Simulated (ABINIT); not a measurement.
## BaO (Fm-3m): G0W0 in ABINIT against the k mesh

Wanted: the cheapest k mesh that holds the gap of BaO (Fm-3m).

Calculated with ABINIT 10.8.3; LDA and many-body steps on it, plane waves.

The database entry behind the starting cell differs from later determinations by our own check (about 0.7 % short), so it need not match the best structure at ambient conditions.

## (1) The structure

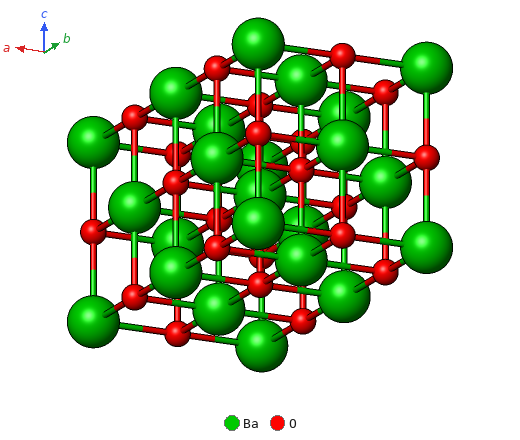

The starting structure, seen from a free direction (barium green, oxygen red). 1×2×1 cells are drawn. This picture shows the conventional cell, with its axes. Some periodic images of atoms are drawn too.

Coordinates:

```cif
data_structure
_symmetry_space_group_name_H-M 'Fm-3m'
_symmetry_Int_Tables_number 225
_cell_length_a 5.5000
_cell_length_b 5.5000
_cell_length_c 5.5000
_cell_angle_alpha 90.000
_cell_angle_beta 90.000
_cell_angle_gamma 90.000
_cell_volume 166.38
loop_
_atom_site_label
_atom_site_type_symbol
_atom_site_symmetry_multiplicity
_atom_site_Wyckoff_symbol
_atom_site_fract_x
_atom_site_fract_y
_atom_site_fract_z
_atom_site_occupancy
Ba1 Ba 4 a 0.00000 0.00000 0.00000 1
O1 O 4 b 0.50000 0.00000 0.00000 1
```

The cell and positions come from the Crystallography Open Database and are kept as given unless a step says otherwise. Spin-orbit coupling is left out unless a step names it.

## (2) Empty states on the mesh, 4×4×4 mesh, 110 bands

This step: ABINIT 10.8.3; DFT, LDA, plane waves, norm-conserving pseudopotentials.

The sums over transitions need many empty states on a uniform mesh; this step solves for them.

The input, run.abi:

```
acell 3*1.0 Angstrom
rprim 
  -0.000000000000 2.750000000000 2.750000000000
  2.750000000000 -0.000000000000 2.750000000000
  2.750000000000 2.750000000000 -0.000000000000
ntypat 2
znucl 56 8
natom 2
typat 1 2
xred 
  0.000000000000 0.000000000000 0.000000000000
  0.500000000000 0.500000000000 0.500000000000
pp_dirpath "pseudos"
pseudos "Ba.upf, O.upf"
ecut 36
ngkpt 4 4 4
nshiftk 1
shiftk 0 0 0
kptopt 1
chksymbreak 0
irdden 1
istwfk *1
nband 110
prtvol 0
optdriver 6
gwr_task "HDIAGO"
paral_kgb 0
occopt 1
indata_prefix "in"
outdata_prefix "out"
tmpdata_prefix "tmp"
```

Run with:

```bash
$ OMP_NUM_THREADS=1 mpirun -n 4 abinit run.abi > log
```

Numbers of over 12 decimals in the logs are rounded to 6 here.

What it wrote:

```text
.Version 10.8.3 of ABINIT. v10.8.2 released Aug 2026.

 Symmetries : space group Fm -3 m (#225); Bravais cF (face-center cubic)
[... echo of the input left out ...]
== DATASET  1 ==================================================================
-   mpi_nproc: 4, omp_nthreads: 1 (-1 if OMP is not activated)

--- !DatasetInfo
iteration_state: {dtset: 1, }
dimensions: {natom: 2, nkpt: 8, mband: 110, nsppol: 1, nspinor: 1, nspden: 1, mpw: 2914, }
cutoff_energies: {ecut:  36.0, pawecutdg:  -1.0, }
[...]
Direct band gap semiconductor
 Fundamental gap:     1.801 (eV)
   VBM:     5.446 (eV) at k: [ 5.0000E-01,  5.0000E-01,  0.0000E+00]
   CBM:     7.248 (eV) at k: [ 5.0000E-01,  5.0000E-01,  0.0000E+00]
 Direct gap:         1.801 (eV) at k: [ 5.0000E-01,  5.0000E-01,  0.0000E+00]

== END DATASET(S) ==============================================================
================================================================================

 -outvars: echo values of variables after computation  --------
           etotal      0.0000000000E+00
            nband         110
             nkpt           8
          spgroup         225
 [... the other variables as echoed above ...]

 Calculation completed.
```

Elapsed: 33 s, on 4 MPI ranks of Arm Neoverse V2, shared host; peak memory 2 GiB.

This step gave:

```yaml
gap: 1.801 eV
k_of_the_valence_top: 0.5, 0.5, 0
k_of_the_conduction_bottom: 0.5, 0.5, 0
least_direct_gap: 1.801 eV
k_points_computed: 8
lowest_point_of_the_top_converged_band_above_the_valence_top: 86.8994 eV
```

On this mesh the gap is 1.801 eV.

The density comes from a self-consistent run that is not shown.

## (3) Empty states on the mesh, 2×2×2 mesh, 35 bands

Edit run.abi of step 2 so:

```diff
@@ -15,3 +15,3 @@
 ecut 36
-ngkpt 4 4 4
+ngkpt 2 2 2
 nshiftk 1
@@ -20,10 +20,10 @@
 chksymbreak 0
+iscf -2
 irdden 1
 istwfk *1
-nband 110
+nband 35
+nbdbuf 4
+tolwfr 1e-09
+nstep 60
 prtvol 0
-optdriver 6
-gwr_task "HDIAGO"
-paral_kgb 0
-occopt 1
 indata_prefix "in"
```

What it wrote:

```text
.Version 10.8.3 of ABINIT. v10.8.2 released Aug 2026.

 Symmetries : space group Fm -3 m (#225); Bravais cF (face-center cubic)
[... echo of the input left out ...]
== DATASET  1 ==================================================================
-   mpi_nproc: 4, omp_nthreads: 1 (-1 if OMP is not activated)
-    --> not optimal distribution: autoparal keyword recommended in input file <--

--- !DatasetInfo
iteration_state: {dtset: 1, }
dimensions: {natom: 2, nkpt: 3, mband: 35, nsppol: 1, nspinor: 1, nspden: 1, mpw: 2914, }
cutoff_energies: {ecut:  36.0, pawecutdg:  -1.0, }
[...]
0.86013    0.86013    1.08390    1.08390    1.08390    1.12175    1.12175    1.12175
   1.19395    1.19395    1.19395    1.20686    1.22713    1.22713    1.49887    1.51580
   1.51580    1.55180    1.55180
 prteigrs : prtvol=0 or 1, do not print more k-points.

== END DATASET(S) ==============================================================
================================================================================

 -outvars: echo values of variables after computation  --------
            nband          35
             nkpt           3
          spgroup         225
 [... the other variables as echoed above ...]

 Calculation completed.
```

Wall time 3.4 s (4 MPI ranks); peak memory 0.24 GiB.

Numbers from this step:

| Quantity | Value |
| --- | --- |
| gap | 1.801 eV |
| k of the valence top | 0.5, 0.5, 0 |
| k of the conduction bottom | 0.5, 0.5, 0 |
| least direct gap | 1.801 eV |
| k points computed | 3 |
| lowest point of the top converged band, above the valence top | 31.78 eV |

On this mesh the gap is 1.801 eV.

## (4) Empty states on the mesh, 6×6×6 mesh, 35 bands

Edit run.abi of step 3 so:

```diff
@@ -15,3 +15,3 @@
 ecut 36
-ngkpt 2 2 2
+ngkpt 6 6 6
 nshiftk 1
```

What it wrote:

```text
.Version 10.8.3 of ABINIT. v10.8.2 released Aug 2026.

 Symmetries : space group Fm -3 m (#225); Bravais cF (face-center cubic)
[... echo of the input left out ...]
== DATASET  1 ==================================================================
-   mpi_nproc: 4, omp_nthreads: 1 (-1 if OMP is not activated)

--- !DatasetInfo
iteration_state: {dtset: 1, }
dimensions: {natom: 2, nkpt: 16, mband: 35, nsppol: 1, nspinor: 1, nspden: 1, mpw: 2914, }
cutoff_energies: {ecut:  36.0, pawecutdg:  -1.0, }
[...]
0.86013    0.86013    1.08390    1.08390    1.08390    1.12175    1.12175    1.12175
   1.19395    1.19395    1.19395    1.20686    1.22713    1.22713    1.49887    1.51580
   1.51580    1.55180    1.55180
 prteigrs : prtvol=0 or 1, do not print more k-points.

== END DATASET(S) ==============================================================
================================================================================

 -outvars: echo values of variables after computation  --------
            nband          35
             nkpt          16
          spgroup         225
 [... the other variables as echoed above ...]

 Calculation completed.
```

Elapsed: 7.3 s, on 4 MPI ranks; peak memory 0.27 GiB.

This step gave:

* gap: 1.801 eV
* k of the valence top: 0.5, 0.5, 0
* k of the conduction bottom: 0.5, 0.5, 0
* least direct gap: 1.801 eV
* k points computed: 16
* lowest point of the top converged band, above the valence top: 31.01 eV

On this mesh the gap is 1.801 eV.

## (5) Screening, 2×2×2 mesh, 31 bands, screening to 106.1 eV

The RPA dielectric matrix is built and inverted for each q.

This step: RPA screening on LDA, plane waves, norm-conserving pseudopotentials.

Edit run.abi of step 4 so:

```diff
@@ -15,3 +15,3 @@
 ecut 36
-ngkpt 6 6 6
+ngkpt 2 2 2
 nshiftk 1
@@ -20,10 +20,11 @@
 chksymbreak 0
-iscf -2
-irdden 1
 istwfk *1
-nband 35
-nbdbuf 4
-tolwfr 1e-09
-nstep 60
-prtvol 0
+occopt 1
+irdwfk 1
+optdriver 3
+nband 31
+ecuteps 3.9
+inclvkb 2
+awtr 1
+symchi 1
 indata_prefix "in"
```

What it wrote:

```text
.Version 10.8.3 of ABINIT. v10.8.2 released Aug 2026.

 Symmetries : space group Fm -3 m (#225); Bravais cF (face-center cubic)
[... echo of the input left out ...]
== DATASET  1 ==================================================================
-   mpi_nproc: 4, omp_nthreads: 1 (-1 if OMP is not activated)

--- !DatasetInfo
iteration_state: {dtset: 1, }
dimensions: {natom: 2, nkpt: 3, mband: 31, nsppol: 1, nspinor: 1, nspden: 1, mpw: 2914, }
cutoff_energies: {ecut:  36.0, pawecutdg:  -1.0, }
electrons: {nelect:   1.60000000E+01, charge:   0.00000000E+00, occopt:   1.00000000E+00, tsmear:   1.00000000E-02, }

 SCREENING: Calculation of the susceptibility and dielectric matrices

 Based on a program developped by R.W. Godby, V. Olevano, G. Onida, and L. Reining.
 Incorporated in ABINIT by V. Olevano, G.-M. Rignanese, and M. Torrent.
.Using double precision arithmetic ; gwpc =  8

[... cell and pseudopotentials left out ...]
--------------------------------------------------------------------------------

 ==== K-mesh for the wavefunctions ====
 Number of points in the irreducible wedge :     3
[... list of points left out ...]
 Together with 48 symmetry operations and time-reversal symmetry
 yields     8 points in the full Brillouin Zone.

 ==== Q-mesh for the screening function ====
 Number of points in the irreducible wedge :     3
[... list of points left out ...]
 Together with 48 symmetry operations and time-reversal symmetry
 yields     8 points in the full Brillouin Zone.

 setmesh: FFT mesh size selected  =    27x   27x   27
          total number of points  =        19683

 vcoul_init : cutoff-mode = AUXILIARY_FUNCTION
 q-points for optical limit:   1
     1)      0.000010    0.000020    0.000030

- screening: taking advantage of time-reversal symmetry
- Maximum band index for partially occupied states nbvw = 8
- Remaining bands to be divided among processors   nbcw = 23
- Number of bands treated by each node ~5

 Number of electrons calculated from density =   16.0000; Expected =   16.0000
 average of density, n =  0.057003
 r_s =    1.6119
 omega_plasma =   23.0305 [eV]

 calculating chi0 at frequencies [eV] :
  1    0.000000E+00    0.000000E+00
  2    0.000000E+00    2.303049E+01

--------------------------------------------------------------------------------
  q-point number  1        q = ( 0.000000, 0.000000, 0.000000) [r.l.u.]
--------------------------------------------------------------------------------
[... chi0 elements left out ...]
 For q-point:  0.000010 0.000020 0.000030
  dielectric constant =   6.8448
  dielectric constant without local fields =   7.4769

  Average fulfillment of the sum rule on Im[epsilon] for q-point    1 :     43.59  [%]
[... wings left out ...]
  q-point number  2        q = ( 0.500000, 0.000000, 0.000000) [r.l.u.]
--------------------------------------------------------------------------------
[... chi0 elements left out ...]
  Average fulfillment of the sum rule on Im[epsilon] for q-point    2 :     61.39  [%]

 [... 1 further q-points ...]
```

The job ended after 2.1 s (4 MPI ranks; peak memory 0.09 GiB).

This step gave:

```yaml
eps_infinity_with_local_fields_on_this_mesh_along_the_program_s_q_direction: 6.845
the_same_without_local_fields: 7.477
plasma_frequency: 23.03 eV
plane_waves_in_the_screening_matrix: 113
```

Local fields lower ε∞ by 8 %. On a Γ-centred mesh this coarse the value itself is usually too large, while a short band sum pulls it down.

## (6) 2×2×2

This step: G0W0 on LDA, plane waves, norm-conserving pseudopotentials.

Edit run.abi of step 5 so:

```diff
@@ -23,8 +23,17 @@
 irdwfk 1
-optdriver 3
+optdriver 4
 nband 31
+gwcalctyp 0
+ecutsigx 36
+symsigma 1
+nkptgw 2
+kptgw 
+  0.5000000000 0.5000000000 0.0000000000
+  0.0000000000 0.0000000000 0.0000000000
+bdgw 
+  6 10
+  6 12
 ecuteps 3.9
-inclvkb 2
-awtr 1
-symchi 1
+irdscr 1
+ppmodel 1
 indata_prefix "in"
```

What it wrote:

```text
.Version 10.8.3 of ABINIT. v10.8.2 released Aug 2026.

 Symmetries : space group Fm -3 m (#225); Bravais cF (face-center cubic)
[... echo of the input left out ...]
== DATASET  1 ==================================================================
-   mpi_nproc: 4, omp_nthreads: 1 (-1 if OMP is not activated)

--- !DatasetInfo
iteration_state: {dtset: 1, }
dimensions: {natom: 2, nkpt: 3, mband: 31, nsppol: 1, nspinor: 1, nspden: 1, mpw: 2914, }
cutoff_energies: {ecut:  36.0, pawecutdg:  -1.0, }
electrons: {nelect:   1.60000000E+01, charge:   0.00000000E+00, occopt:   1.00000000E+00, tsmear:   1.00000000E-02, }

 SIGMA: Calculation of the GW corrections

 Based on a program developped by R.W. Godby, V. Olevano, G. Onida, and L. Reining.
 Incorporated in ABINIT by V. Olevano, G.-M. Rignanese, and M. Torrent.
.Using double precision arithmetic ; gwpc =  8

[... cell and pseudopotentials left out ...]
--------------------------------------------------------------------------------

 ==== K-mesh for the wavefunctions ====
 Number of points in the irreducible wedge :     3
[... list of points left out ...]
 Together with 48 symmetry operations and time-reversal symmetry
 yields     8 points in the full Brillouin Zone.

 ==== Q-mesh for screening function ====
 Number of points in the irreducible wedge :     3
[... list of points left out ...]
 Together with 48 symmetry operations and time-reversal symmetry
 yields     8 points in the full Brillouin Zone.

 vcoul_init : cutoff-mode = AUXILIARY_FUNCTION
 q-points for optical limit:   1
     1)      0.000010    0.000020    0.000030
 setmesh: FFT mesh size selected  =    40x   40x   40
          total number of points  =        64000

 Number of electrons calculated from density =   16.0000; Expected =   16.0000
 average of density, n =  0.057003
 r_s =    1.6119
 omega_plasma =   23.0305 [eV]

 === KS Band Gaps ===
  >>>> For spin  1
   Minimum direct gap =   1.8012 [eV], located at k-point      :   0.5000  0.5000  0.0000
   Fundamental gap    =   1.8012 [eV], Top of valence bands at :   0.5000  0.5000  0.0000
                                       Bottom of conduction at :   0.5000  0.5000  0.0000
 SIGMA fundamental parameters:
 PLASMON POLE MODEL  1
 number of plane-waves for SigmaX                 2891
 number of plane-waves for SigmaC and W            113
 number of plane-waves for wavefunctions          2891
 number of bands                                    31
 number of independent spin polarizations            1
 number of spinorial components                      1
 number of k-points in IBZ                           3
 number of q-points in IBZ                           3
 number of symmetry operations                      48
 number of k-points in BZ                            8
 number of q-points in BZ                            8
 number of frequencies for dSigma/dE                 9
 frequency step for dSigma/dE [eV]                0.25
 number of omega for Sigma on real axis              0
 max omega for Sigma on real axis  [eV]           0.00
 zcut for avoiding poles [eV]                     0.10

 EPSILON^-1 parameters (SCR file):
 dimension of the eps^-1 matrix on file            113
 dimension of the eps^-1 matrix used               113
 number of plane-waves for wavefunctions          2891
 number of bands                                    31
 number of q-points in IBZ                           3
 number of frequencies                               2
 number of real frequencies                          1
 number of imag frequencies                          1

 matrix elements of self-energy operator (all in [eV])

 Perturbative Calculation

--- !SelfEnergy_ee
iteration_state: {dtset: 1, }
kpoint     : [   0.500,    0.500,    0.000, ]
spin       : 1
KS_gap     :    1.801
QP_gap     :    2.659
Delta_QP_KS:    0.857
data: !SigmaeeData |
     Band     E0 <VxcDFT>   SigX SigC(E0)      Z dSigC/dE  Sig(E)    E-E0       E
        6   5.226 -18.472 -23.035   4.955   0.768  -0.302 -18.170   0.302   5.528
        7   5.226 -18.472 -23.035   4.955   0.768  -0.302 -18.170   0.302   5.528
        8   5.446 -18.458 -22.781   4.741   0.772  -0.295 -18.135   0.322   5.769
        9   7.248  -9.056  -4.229  -3.421   0.840  -0.191  -7.876   1.180   8.427
       10  11.511 -11.862  -6.403  -3.517   0.830  -0.205 -10.250   1.613  13.124

--- !SelfEnergy_ee
iteration_state: {dtset: 1, }
kpoint     : [   0.000,    0.000,    0.000, ]
spin       : 1
KS_gap     :    3.878
QP_gap     :    4.832
Delta_QP_KS:    0.954
data: !SigmaeeData |
     Band     E0 <VxcDFT>   SigX SigC(E0)      Z dSigC/dE  Sig(E)    E-E0       E
        6   4.993 -18.321 -23.060   5.087   0.765  -0.307 -18.055   0.266   5.259
[...]
10  10.087 -10.091  -4.749  -3.568   0.836  -0.196  -8.608   1.484  11.570
       11  10.087 -10.091  -4.749  -3.568   0.836  -0.196  -8.608   1.484  11.570
       12  10.087 -10.091  -4.749  -3.568   0.836  -0.196  -8.608   1.484  11.570

== END DATASET(S) ==============================================================
================================================================================

 -outvars: echo values of variables after computation  --------
           etotal      0.0000000000E+00
            nband          31
             nkpt           3
          spgroup         225
 [... the other variables as echoed above ...]

 Calculation completed.
```

It took 2.3 s on 4 MPI ranks; peak memory 0.12 GiB; 8.8 s of CPU time.

This step gave:

```yaml
g0w0_gap_on_the_points_computed: 2.658 eV
starting_gap_on_the_mesh: 1.801 eV
k_of_the_valence_top: 0.5, 0.5, 0
k_of_the_conduction_bottom: 0.5, 0.5, 0
z_at_the_valence_top: 0.772
z_at_the_conduction_bottom: 0.84
least_direct_g0w0_gap_on_the_computed_points: 2.658 eV
```

## (7) Screening, 4×4×4 mesh, 31 bands, screening to 106.1 eV

This step: RPA screening on LDA, plane waves, norm-conserving pseudopotentials.

Edit run.abi of step 6 so:

```diff
@@ -15,3 +15,3 @@
 ecut 36
-ngkpt 2 2 2
+ngkpt 4 4 4
 nshiftk 1
@@ -23,17 +23,8 @@
 irdwfk 1
-optdriver 4
+optdriver 3
 nband 31
-gwcalctyp 0
-ecutsigx 36
-symsigma 1
-nkptgw 2
-kptgw 
-  0.5000000000 0.5000000000 0.0000000000
-  0.0000000000 0.0000000000 0.0000000000
-bdgw 
-  6 10
-  6 12
 ecuteps 3.9
-irdscr 1
-ppmodel 1
+inclvkb 2
+awtr 1
+symchi 1
 indata_prefix "in"
```

What it wrote:

```text
.Version 10.8.3 of ABINIT. v10.8.2 released Aug 2026.

 Symmetries : space group Fm -3 m (#225); Bravais cF (face-center cubic)
[... echo of the input left out ...]
== DATASET  1 ==================================================================
-   mpi_nproc: 4, omp_nthreads: 1 (-1 if OMP is not activated)

--- !DatasetInfo
iteration_state: {dtset: 1, }
dimensions: {natom: 2, nkpt: 8, mband: 31, nsppol: 1, nspinor: 1, nspden: 1, mpw: 2914, }
cutoff_energies: {ecut:  36.0, pawecutdg:  -1.0, }
electrons: {nelect:   1.60000000E+01, charge:   0.00000000E+00, occopt:   1.00000000E+00, tsmear:   1.00000000E-02, }

 SCREENING: Calculation of the susceptibility and dielectric matrices

 Based on a program developped by R.W. Godby, V. Olevano, G. Onida, and L. Reining.
 Incorporated in ABINIT by V. Olevano, G.-M. Rignanese, and M. Torrent.
.Using double precision arithmetic ; gwpc =  8

[... cell and pseudopotentials left out ...]
--------------------------------------------------------------------------------

 ==== K-mesh for the wavefunctions ====
 Number of points in the irreducible wedge :     8
[... list of points left out ...]
 Together with 48 symmetry operations and time-reversal symmetry
 yields    64 points in the full Brillouin Zone.

 ==== Q-mesh for the screening function ====
 Number of points in the irreducible wedge :     8
[... list of points left out ...]
 Together with 48 symmetry operations and time-reversal symmetry
 yields    64 points in the full Brillouin Zone.

 setmesh: FFT mesh size selected  =    27x   27x   27
          total number of points  =        19683

 vcoul_init : cutoff-mode = AUXILIARY_FUNCTION
 q-points for optical limit:   1
     1)      0.000010    0.000020    0.000030

- screening: taking advantage of time-reversal symmetry
- Maximum band index for partially occupied states nbvw = 8
- Remaining bands to be divided among processors   nbcw = 23
- Number of bands treated by each node ~5

 Number of electrons calculated from density =   16.0000; Expected =   16.0000
 average of density, n =  0.057003
 r_s =    1.6119
 omega_plasma =   23.0305 [eV]

 calculating chi0 at frequencies [eV] :
  1    0.000000E+00    0.000000E+00
  2    0.000000E+00    2.303049E+01

--------------------------------------------------------------------------------
  q-point number  1        q = ( 0.000000, 0.000000, 0.000000) [r.l.u.]
--------------------------------------------------------------------------------
[... chi0 elements left out ...]
 For q-point:  0.000010 0.000020 0.000030
  dielectric constant =   4.3371
  dielectric constant without local fields =   4.8009

  Average fulfillment of the sum rule on Im[epsilon] for q-point    1 :     43.38  [%]
[... wings left out ...]
  q-point number  2        q = ( 0.250000, 0.000000, 0.000000) [r.l.u.]
--------------------------------------------------------------------------------
[... chi0 elements left out ...]
  Average fulfillment of the sum rule on Im[epsilon] for q-point    2 :     71.42  [%]

 [... 6 further q-points ...]
```

Elapsed: 4.3 s, on 4 MPI ranks; peak memory 0.47 GiB; 17 s of CPU time.

This step gave:

- ε∞ with local fields, on this mesh, along the program's q direction: 4.337
- the same without local fields: 4.801
- plasma frequency: 23.03 eV
- plane waves in the screening matrix: 113

[end of part 1 of 2]

[Paths, hosts, dates, memory and timing lines, banners, echoed tables and standing remarks are left out of the program output.]

[Logs are printed without paths, hosts, clocks, repeated set-up lines and the standing remarks that a program may print on its own settings, such as how far it seeks lower states.]

[Runs of the session that timed out or met a known fault of the program may be left out.]

[Hosts, paths, dates, database ids (printed as entryN), source tags and the programs' standing remarks are cut or masked in the printed files.]

[G0W0 gaps are taken among the corrected bands and points alone; a level outside them can change the order at an edge.]

[Where the unnamed code stands beside ABINIT at settings called matched, ABINIT's density can come from a denser mesh and the files from another edition; pairs whose starting gaps differed by over 0.03 eV were left out, so agreement reads better than it is.]
